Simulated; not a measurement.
LaAlCuNi$_{3}$

Space group P2/m; the calculation finds a residual pressure of about −2 GPa at this fixed cell; computed without spin polarisation. The cell comes from a database of computed structures, not from a measurement.

```xyz
6
Lattice="5.0281 0.0000 0.0000 0.0000 4.0713 0.0000 -2.4420 0.0000 4.4902" Properties=species:S:1:pos:R:3 pbc="T T T"
La    1.2931    0.0000    2.2451
Al    0.0000    2.0357    0.0000
Cu   -1.2210    2.0357    2.2451
Ni   -1.2014    0.0000    3.7596
Ni    3.7875    0.0000    0.7306
Ni    2.5141    2.0357    0.0000
```

The calculation used an electronic-structure code, DFT r2SCAN, scalar-relativistic, plane waves, PAW.

How does the converged density differ from a superposition of free atoms?

Al–Ni (2.49 Å): Δρ is +0.02 e/Å³ at the midpoint.
Ni–Ni (2.51 Å): Δρ is +0.019 e/Å³ at the midpoint.
Cu–Ni (2.54 Å): Δρ is +0.02 e/Å³ at the midpoint.
Al–Cu (2.56 Å): Δρ is +0.03 e/Å³ at the midpoint.
Over the whole cell, outside the masked cores, the largest gain lies at the edge of the masked core of Ni, and the largest loss lies at the edge of the masked core of Al.
The rearranged charge, half the integral of |Δρ|, is about 0.15 e an atom.
Bader charges: La +1.42, Al +1.40, Cu −0.55 and Ni −0.78 to −0.71 e. Among metals such charges hang on how the charge between the atoms is shared out.

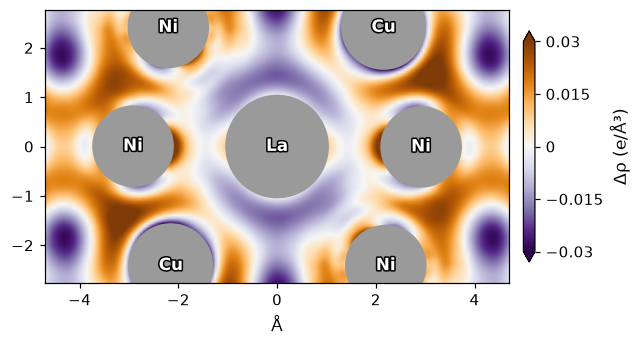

Computed deformation density: a map on the (111) plane of the conventional cell, with grey discs over the atomic cores.

Cores are masked to 1.0 Å (La), 0.8 Å (Al), 0.9 Å (Cu) and 0.8 Å (Ni).

In a PAW calculation such maps are meaningful between the atoms, not at the nuclei.

The run took 4.5 min on 2 threads of AMD EPYC (Zen 3), with other jobs on the host, peak memory 1.1 GiB.
